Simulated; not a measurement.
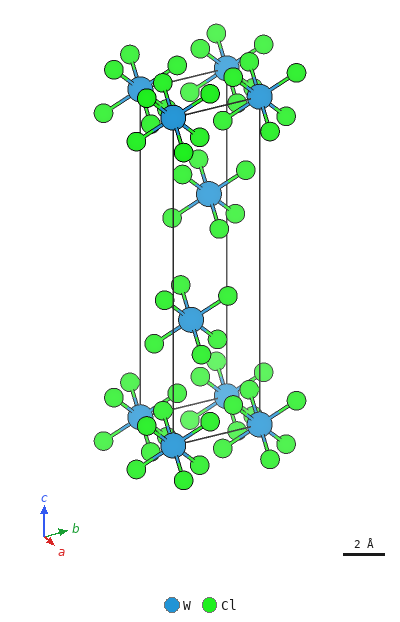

*The structure as given in the input (ball-and-stick view of the cell 3 times as large as that of the calculation, set on its symmetry axes, seen slightly off an axis).*

## WCl6: field-gradient calculation

- system: WCl6 (R-3, 7 atoms in the cell)
- method: DFT, r2SCAN, plane-wave PAW, default files, scalar-relativistic, no spin polarisation

It belongs to a series of runs on one base structure; here: functional r2SCAN at the relaxed positions. Figures and captions count atoms from 1; the log counts them from 0 in places.

Input file:
```yaml
crystal:
  lattice:
    - [3.044, 1.7574542194, 5.56]
    - [-3.044, 1.7574542194, 5.56]
    - [0.0, -3.5149084388, 5.56]
  atoms:
    - { symbol: W, position: [0.0, 0.0, 0.0] }
    - { symbol: Cl, position: [0.3866279687, 0.0821318423, 0.7700801842] }
    - { symbol: Cl, position: [0.7700801842, 0.3866279687, 0.0821318423] }
    - { symbol: Cl, position: [0.0821318423, 0.7700801842, 0.3866279687] }
    - { symbol: Cl, position: [0.6133720313, 0.9178681577, 0.2299198158] }
    - { symbol: Cl, position: [0.2299198158, 0.6133720313, 0.9178681577] }
    - { symbol: Cl, position: [0.9178681577, 0.2299198158, 0.6133720313] }
kpoints:
  mp_grid: { grid: [7, 7, 7] }
scf:
  occupations: { method: fermi_dirac, width: 0.01 }
hamiltonian:
  xc: r2scan
  pseudopotentials: { kind: paw }
output:
  forces: true
  stress: true
  populations: true
  efg:
    quadrupole_moments_barn: { Cl: -0.08112 }
    contact_densities: true
  write_density: true
  write_potential: true
  elf: true
  volumetric_format: npy
```

Launch command:
```bash
dft run input.yaml --threads 1 --pin off --max-ram 3072MiB --backend cpu --events-out ev --progress --plain --runs-dir out
```

What the program printed:
```
W: output.efg is read without spin–orbit coupling, which moves field gradients at and beside such atoms by some per cent and up to a factor of two; PAW files take it under magnetization.noncollinear and magnetization.spin_orbit
Engine: dft, aarch64-unknown-linux-gnu
Pseudopotentials: kind: paw
Pseudopotential: W, paw, valence charge 14, recommended cutoff 500 eV (meta_gga), W.paw
Pseudopotential: Cl, paw, valence charge 7, recommended cutoff 500 eV (meta_gga), Cl.paw
Functional definition: r2SCAN
  parameter k0 = 0.174
  parameter k1 = 0.065
  parameter a1 = 4.9479
  exchange = r2scan_x(k0 = k0, k1 = k1, a1 = a1)
  correlation = r2scan_c
Crystal: 7 atoms, lattice volume = 178.466 Å³
Basis set: ecut = 500 eV, 4497 PW (Γ), exchange–correlation on 192×192×192 points (64 copies of the dense FFT grid, shifted against one another)
Bands: 35, of which v1, the nominal top of the filled ones, is band 28 counted from 1 (27 counted from 0)
Symmetry: 6 space group operations
Space group: R-3 (ITA 148), of the structure as read, at distance tolerance 5.6e-5 Å
k-points: 60 of 343
Non-local potential: W, projectors of the file, l = 0: 3, l = 1: 2, l = 2: 2, l = 3: 1
Non-local potential: Cl, projectors of the file, l = 0: 2, l = 1: 2, l = 2: 2
PAW form: soft (Blöchl's): semilocal exchange-correlation on the pseudo side does not see the compensation charge
PAW frozen core: W, regenerated for the run's functional (the file was generated under x = pbe(κ = 0.804, μ = 0.2195149727645171), c = pbe(β = 0.06672455060314922))
PAW frozen core: Cl, regenerated for the run's functional (the file was generated under x = pbe(κ = 0.804, μ = 0.2195149727645171), c = pbe(β = 0.06672455060314922))
PAW one-centre angular grid: W, 590 points (default); XC on 160 Gauss nodes
PAW one-centre angular grid: Cl, 302 points (default); XC on 160 Gauss nodes
Initial density: superposition of atomic densities (neutral atoms: chi_scale 0, normalization atom), corrected by the library's trained network
Initial wavefunctions: pseudopotential atomic-orbital guess
Functional: x = r2scan, c = r2scan; τ floored in thin density (d = 2e-4 eV/Å³)
SCF iter   1: F=—  HF=-16905.752832 eV  |F-HF|=—  |Δ(HF+E_count)|=         —  Δρ=6.38e-3  dr2=1.45e-1  dr2_τ=9.44e-2  ethr=1.77e-3  ⟨swp⟩=8.6  Hψ=10066  notcnv=0
preconditioner: auto → Resta (q_TF=auto, 2.249 Å⁻¹)  ε∞=4.4  [insulator: Δε(μ)=1.988 eV  Ē_g=10.395 eV  σ=0.010 eV  W_gap=1.00  n_scr=32 (ndim 8)  ℏωp=19.3 eV  f_vac=0.044  D(μ)=0.00/eV (n_scr^D=0)  ε∞_Penn≈4.4]
SCF iter   2: F=—  HF=-16905.768997 eV  |F-HF|=—  |Δ(HF+E_count)|=   1.62e-2  Δρ=3.67e-3  dr2=2.33e-2  dr2_τ=9.63e-3  ethr=2.58e-4  ⟨swp⟩=4.0  Hψ=4699  notcnv=0  defer=120
SCF iter   3: F=—  HF=-16905.766541 eV  |F-HF|=—  |Δ(HF+E_count)|=   2.46e-3  Δρ=1.92e-3  dr2=6.23e-3  dr2_τ=3.81e-4  ethr=4.17e-5  ⟨swp⟩=2.5  Hψ=3408  notcnv=0  defer=120
SCF iter   4: F=—  HF=-16905.766356 eV  |F-HF|=—  |Δ(HF+E_count)|=   1.86e-4  Δρ=8.26e-4  dr2=1.34e-3  dr2_τ=3.58e-5  ethr=1.11e-5  ⟨swp⟩=2.0  Hψ=2280  notcnv=0  defer=120
SCF iter   5: F=—  HF=-16905.766382 eV  |F-HF|=—  |Δ(HF+E_count)|=   2.63e-5  Δρ=1.79e-4  dr2=7.69e-5  dr2_τ=1.68e-6  ethr=2.39e-6  ⟨swp⟩=2.2  Hψ=3098  notcnv=0  defer=120
SCF iter   6: F=—  HF=-16905.766269 eV  |F-HF|=—  |Δ(HF+E_count)|=   1.13e-4  Δρ=2.40e-5  dr2=1.90e-6  dr2_τ=3.09e-8  ethr=1.37e-7  ⟨swp⟩=2.0  Hψ=3600  notcnv=0  defer=120
SCF iter   7: F=-16905.766269 eV  HF=-16905.766269 eV  |F-HF|=7.48e-9  |Δ(HF+E_count)|=   3.29e-7  Δρ=3.10e-6  dr2=2.73e-8  dr2_τ=3.29e-9  ethr=1.79e-10  ⟨swp⟩=14.7  Hψ=18217  notcnv=0
SCF 1 converged in 7 iterations: F = -16905.766269 eV  dr2 = 2.73e-8
  greatest PAW one-centre occupation: 0.999 electrons in one spin orbital (limit 2), on the W atom at site 0 (counted from 0), in its partial waves of l = 0
SCF converged after 7 iterations
Free energy (F): -16905.766269 eV
Harris-Foulkes:  -16905.766269 eV  (|F-HF|=7.48e-9)
Internal energy: -16905.766269 eV  (E = F + TS)
E sigma→0 (E₀):  -16905.766269 eV
Fermi energy:    2.923558 eV
--- Per-component energies (eV) ---
  E_band       = -525.300844
  E_kinetic    = 1405.613532
  E_local      = -3390.913371  (includes V_loc(G=0)·N_el)
  E_nonlocal   = 168.551503
  E_hartree    = 1198.817258
  E_xc         = -868.406392
  E_vxc        = -1060.055072  (∫ρ·V_xc dr)
  E_paw        = -12589.532019  (= ΣΔE_a)
  E_vpaw       = -101.433041  (= ΣTr[D̂ρ^β])
  E_aug_tail   = 0.000174  (compensation charges beyond the density's cutoff)
  E_vtau       = 55.300297  (kinetic-family band-sum trace: ∫τ·v_τ [+ j·A + Jᵃ·Aᵃ] dr)
  E_ewald      = -2828.490565
  E_core_change = -1.406390  (= ΣΔE_core)
  E_smearing   = -0.000000  (= −TS)
  E_closure    = -0.000000  (closes the sum)
  Σ components = -16905.766269   (vs F -16905.766269, Δ=0.00e0)
--- Forces (eV/Å), atoms counted from 1 ---
  atom   1  W      0.00000000     0.00000000     0.00000000
  atom   2  Cl    -0.07343795    -0.11197435    -0.09884555
  atom   3  Cl     0.13369161    -0.00761196    -0.09884555
  atom   4  Cl    -0.06025365     0.11958631    -0.09884555
  atom   5  Cl     0.07343795     0.11197435     0.09884555
  atom   6  Cl    -0.13369161     0.00761196     0.09884555
  atom   7  Cl     0.06025365    -0.11958631     0.09884555
  max |Σ_I F_I| component: 4.16e-17 eV/Å
--- Stress (GPa, compression-positive) ---
        0.093620      -0.000000      -0.000000
        0.000000       0.093620       0.000000
       -0.000000       0.000000       0.128814
  P = ⅓ Tr σ = 0.1054 GPa (1.054 kbar)
--- PAW observables at the nuclei: V_zz in 10²¹ V/m², potentials from the cell's mean, atoms counted from 1 ---
  atom   1  W  V_zz =    -0.087325   η = 0.0000   by run symmetry: allowed
            electrostatic potential = -14794.240207 V   contact ρ = 8818056.218972 e/Å³
  atom   2  Cl V_zz =   +10.126336   η = 0.0415   by run symmetry: allowed   C_q = -19.8625 MHz
            electrostatic potential = -1773.018786 V   contact ρ = 24063.649242 e/Å³
  atom   3  Cl V_zz =   +10.126336   η = 0.0415   by run symmetry: allowed   C_q = -19.8625 MHz
            electrostatic potential = -1773.018786 V   contact ρ = 24063.649242 e/Å³
  atom   4  Cl V_zz =   +10.126336   η = 0.0415   by run symmetry: allowed   C_q = -19.8625 MHz
            electrostatic potential = -1773.018786 V   contact ρ = 24063.649242 e/Å³
  atom   5  Cl V_zz =   +10.126336   η = 0.0415   by run symmetry: allowed   C_q = -19.8625 MHz
            electrostatic potential = -1773.018786 V   contact ρ = 24063.649242 e/Å³
  atom   6  Cl V_zz =   +10.126336   η = 0.0415   by run symmetry: allowed   C_q = -19.8625 MHz
            electrostatic potential = -1773.018786 V   contact ρ = 24063.649242 e/Å³
  atom   7  Cl V_zz =   +10.126336   η = 0.0415   by run symmetry: allowed   C_q = -19.8625 MHz
            electrostatic potential = -1773.018786 V   contact ρ = 24063.649242 e/Å³
--- Band table (eV; the first three rows and the last of 60) ---
  k-point 0: bands = ["-74.8739", "-38.3104", "-38.3102", "-38.3102", "-13.1219", "-12.1233", "-12.1233", "-11.8750", "-11.7830", "-11.7830", "-2.5531", "-1.9793", "-1.9793", "-1.6847", "-1.3374", "-1.3374", "-0.7758", "-0.7758", "-0.5029", "0.4634", "1.0622", "1.4380", "1.4380", "1.7052", "1.7052", "1.8544", "1.8544", "1.9386", "3.8383", "4.1918", "4.1918", "7.7457", "7.7457", "10.1985", "11.2976"]
  k-point 1: bands = ["-74.8739", "-38.3104", "-38.3102", "-38.3102", "-13.0811", "-12.1349", "-12.1229", "-11.8727", "-11.8256", "-11.7897", "-2.5156", "-2.0128", "-1.9584", "-1.6591", "-1.4041", "-1.3689", "-0.8012", "-0.5949", "-0.4133", "0.5927", "1.1115", "1.2797", "1.4586", "1.5182", "1.5801", "1.7943", "1.8569", "1.9595", "3.9208", "4.1511", "4.2433", "7.6965", "7.7402", "10.4951", "11.5653"]
  k-point 2: bands = ["-74.8739", "-38.3104", "-38.3102", "-38.3102", "-12.9751", "-12.1584", "-12.1200", "-11.9637", "-11.8470", "-11.8014", "-2.4438", "-2.0814", "-1.9439", "-1.6319", "-1.3293", "-1.3073", "-0.8916", "-0.4181", "-0.2154", "0.8328", "0.9200", "1.0460", "1.2701", "1.3856", "1.6316", "1.7325", "1.8090", "1.9125", "3.9940", "4.0741", "4.3816", "7.6119", "7.7396", "11.2299", "11.5916"]
  k-point 59: bands = ["-74.8739", "-38.3105", "-38.3102", "-38.3102", "-12.8757", "-12.1961", "-12.1075", "-12.0538", "-11.8522", "-11.8215", "-2.2235", "-2.1142", "-2.0876", "-1.2356", "-1.2121", "-1.1947", "-0.5334", "-0.4170", "-0.2909", "0.4038", "0.5997", "0.9084", "0.9640", "1.4161", "1.4848", "1.6621", "1.7930", "1.8001", "4.2070", "4.3128", "4.3627", "7.5278", "7.5638", "11.4536", "11.9703"]
--- Löwdin populations: 7 sites ---
  site symbol       q [e]
     0      W     12.6823
     1     Cl      7.1721
     2     Cl      7.1721
     3     Cl      7.1721
     4     Cl      7.1721
     5     Cl      7.1721
     6     Cl      7.1721
  spilling = 0.005091 (of n_electrons = 56.000000)
```

File populations.tsv:
```
# site	symbol	l	j	q
# orbitals = lowdin
# n_electrons = 56.000000
# spilling = 0.005091
0	W	0_5S	-	1.987597
0	W	0_6S	-	0.559115
0	W	1_5P	-	5.996930
0	W	2_5D	-	4.138664
1	Cl	0_3S	-	1.922564
1	Cl	1_3P	-	5.249536
2	Cl	0_3S	-	1.922564
2	Cl	1_3P	-	5.249536
3	Cl	0_3S	-	1.922564
3	Cl	1_3P	-	5.249536
4	Cl	0_3S	-	1.922564
4	Cl	1_3P	-	5.249536
5	Cl	0_3S	-	1.922564
5	Cl	1_3P	-	5.249536
6	Cl	0_3S	-	1.922564
6	Cl	1_3P	-	5.249536
```

File rho_z.tsv:
```
# z_ang	rho[e/angstrom^3]
# format = dft-planar-average/11
# lattice	3.044000000	1.757454219	5.560000000
# lattice	-3.044000000	1.757454219	5.560000000
# lattice	0.000000000	-3.514908439	5.560000000
# sites	7
# site	74	0.000000000	0.000000000	0.000000000
# site	17	0.926886209	-1.882937430	6.887950373
# site	17	1.167228544	1.744175718	6.887950373
# site	17	-2.094114753	0.138761712	6.887950373
# site	17	-0.926886209	1.882937430	9.792049627
# site	17	-1.167228544	-1.744175718	9.792049627
# site	17	2.094114753	-0.138761712	9.792049627
0.000000	5.510584e-1
0.137039	5.438684e-1
0.274077	5.230537e-1
0.411116	4.913984e-1
0.548155	4.541646e-1
0.685193	4.176104e-1
0.822232	3.858402e-1
0.959271	3.589177e-1
1.096309	3.345047e-1
1.233348	3.113996e-1
1.370387	2.913132e-1
1.507425	2.775607e-1
1.644464	2.719359e-1
1.781502	2.720824e-1
1.918541	2.720401e-1
2.055580	2.659643e-1
2.192618	2.518833e-1
2.329657	2.328469e-1
2.466696	2.146507e-1
2.603734	2.019075e-1
2.740773	1.958380e-1
2.877812	1.947450e-1
3.014850	1.958657e-1
3.151889	1.971286e-1
3.288928	1.976211e-1
3.425966	1.971286e-1
3.563005	1.958657e-1
3.700044	1.947450e-1
3.837082	1.958380e-1
3.974121	2.019075e-1
4.111160	2.146507e-1
4.248198	2.328469e-1
4.385237	2.518833e-1
4.522276	2.659643e-1
4.659314	2.720401e-1
4.796353	2.720824e-1
4.933392	2.719359e-1
5.070430	2.775607e-1
5.207469	2.913132e-1
5.344507	3.113996e-1
5.481546	3.345047e-1
5.618585	3.589177e-1
5.755623	3.858402e-1
5.892662	4.176104e-1
6.029701	4.541646e-1
6.166739	4.913984e-1
6.303778	5.230537e-1
6.440817	5.438684e-1
```

File v_z.tsv:
```
# z_ang	v_es[eV]	v_tot[eV]
# format = dft-planar-average/11
# xc	r2scan
# density_cutoff_ev	2000
# datasets	W=:simpson_from_first_knot:soft:shift=0	Cl=:simpson_from_first_knot:soft:shift=0
# lattice	3.044000000	1.757454219	5.560000000
# lattice	-3.044000000	1.757454219	5.560000000
# lattice	0.000000000	-3.514908439	5.560000000
# sites	7
# site	74	0.000000000	0.000000000	0.000000000
# site	17	0.926886209	-1.882937430	6.887950373
# site	17	1.167228544	1.744175718	6.887950373
# site	17	-2.094114753	0.138761712	6.887950373
# site	17	-0.926886209	1.882937430	9.792049627
# site	17	-1.167228544	-1.744175718	9.792049627
# site	17	2.094114753	-0.138761712	9.792049627
0.000000	-1.568965e0	-1.268164e1
0.137039	-1.449128e0	-1.252014e1
0.274077	-1.115449e0	-1.209881e1
0.411116	-6.541899e-1	-1.153965e1
0.548155	-1.747366e-1	-1.091146e1
0.685193	2.914595e-1	-1.021507e1
0.822232	7.966368e-1	-9.435794e0
0.959271	1.373127e0	-8.577064e0
1.096309	2.000667e0	-7.678583e0
1.233348	2.628272e0	-6.825027e0
1.370387	3.192926e0	-6.117567e0
1.507425	3.624906e0	-5.611408e0
1.644464	3.882478e0	-5.267604e0
1.781502	4.006887e0	-5.006737e0
1.918541	4.104564e0	-4.718423e0
2.055580	4.255475e0	-4.304818e0
2.192618	4.488099e0	-3.808730e0
2.329657	4.792082e0	-3.325100e0
2.466696	5.124147e0	-2.889369e0
2.603734	5.430718e0	-2.541386e0
2.740773	5.684687e0	-2.259663e0
2.877812	5.897756e0	-1.968307e0
3.014850	6.048540e0	-1.693699e0
3.151889	6.120982e0	-1.477594e0
3.288928	6.140246e0	-1.383833e0
3.425966	6.120982e0	-1.477594e0
3.563005	6.048540e0	-1.693699e0
3.700044	5.897756e0	-1.968307e0
3.837082	5.684687e0	-2.259663e0
3.974121	5.430718e0	-2.541386e0
4.111160	5.124147e0	-2.889369e0
4.248198	4.792082e0	-3.325100e0
4.385237	4.488099e0	-3.808730e0
4.522276	4.255475e0	-4.304818e0
4.659314	4.104564e0	-4.718423e0
4.796353	4.006887e0	-5.006737e0
4.933392	3.882478e0	-5.267604e0
5.070430	3.624906e0	-5.611408e0
5.207469	3.192926e0	-6.117567e0
5.344507	2.628272e0	-6.825027e0
5.481546	2.000667e0	-7.678583e0
5.618585	1.373127e0	-8.577064e0
5.755623	7.966368e-1	-9.435794e0
5.892662	2.914595e-1	-1.021507e1
6.029701	-1.747366e-1	-1.091146e1
6.166739	-6.541899e-1	-1.153965e1
6.303778	-1.115449e0	-1.209881e1
6.440817	-1.449128e0	-1.252014e1
```

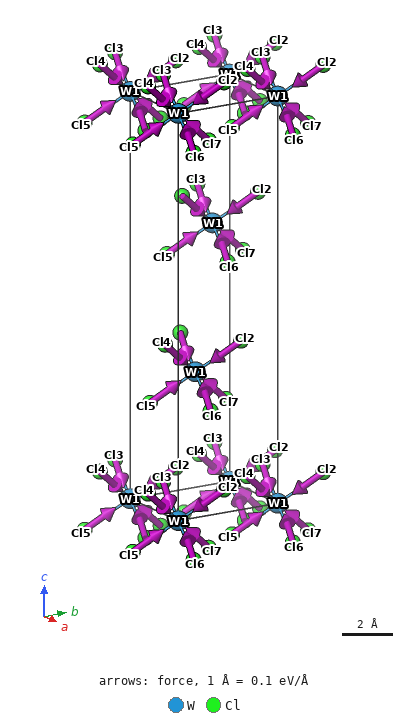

*Forces on the atoms as pink arrows (ball-and-stick view of the cell 3 times as large as that of the calculation, set on its symmetry axes, seen slightly off an axis; atoms are numbered from 1 in the order of the input).*

The largest act on all 6 Cl atoms (0.17 eV/Å). The geometry is not a stationary point of this energy.

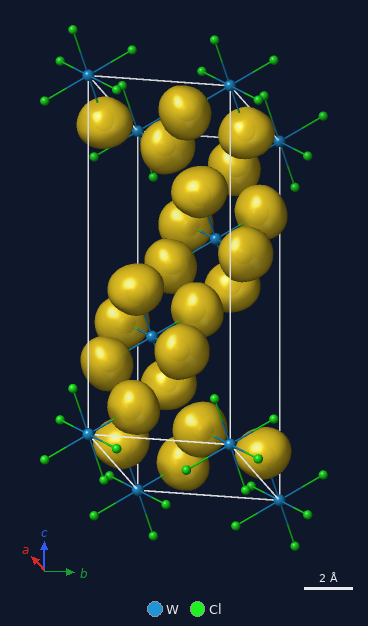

*Isosurface of the ELF at 0.75 (yellow), seen at an oblique angle. Only the valence region is drawn (cores and ρ < 0.01 e/Å³ removed). Sticks mark near contacts. The outline is the cell set on symmetry axes.*

Profiles from the grid: W–Cl (2.30 Å): the ELF is about 0.45 at the midpoint. Core electrons are frozen (PAW), so the fields are smoothed inside the atomic spheres.

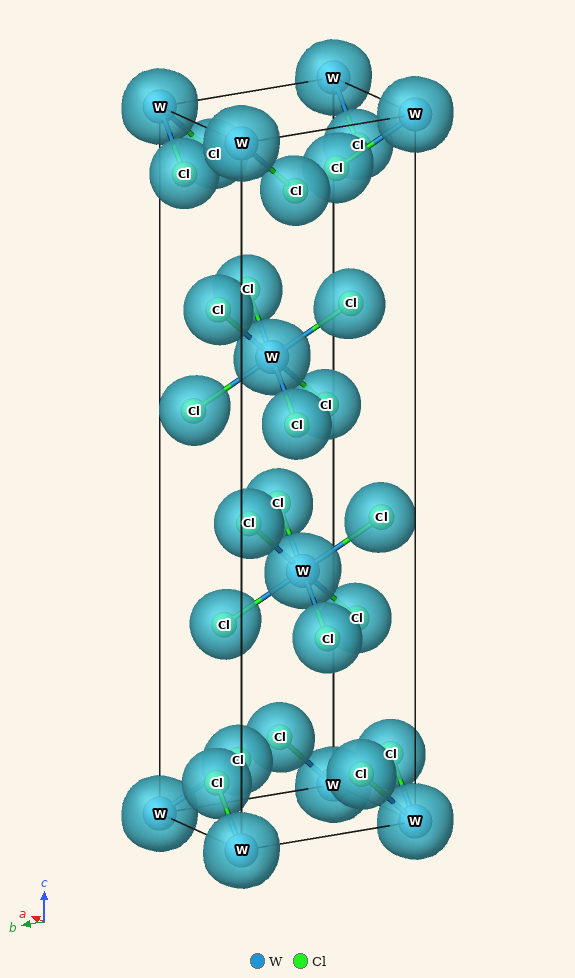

*Isosurface of the valence electron density at 1 e/Å³ (cyan), seen at an oblique angle. Sticks mark near contacts. The outline is the cell set on symmetry axes.*

At this value the density breaks into separate islands; it holds about 50 % of the electrons treated as valence (semicore included). It is pinched off along the W–Cl (2.30 Å) contacts. On the grid the lowest density along these lines, outside the cores, is 0.74 e/Å³ (W–Cl, 2.30 Å).

Key numbers:

| quantity | value |
| --- | --- |
| outcome | converged |
| space group (tolerance 0.01 Å) | R-3 (148) |
| electrons treated | 56 |
| free energy | −16905.7663 eV |
| Fermi energy | 2.924 eV |
| gap on the k-point mesh | 1.86 eV |
| pressure | 0.11 GPa |
| field gradient V_zz (10²¹ V/m²) | W −0.0873, Cl 10.13, Cl 10.13, Cl 10.13, Cl 10.13, Cl 10.13, Cl 10.13 |
| largest force (length of the vector) | 0.166 eV/Å |
| hardware | 1 thread of Arm Neoverse V2, 24 GiB of memory available, shared host |
| wall time | 63 s |
| peak memory | 1.1 GiB |

Notes:

Warnings of the run: the field gradients leave out spin–orbit coupling. Spin–orbit coupling is left out, which matters for W.
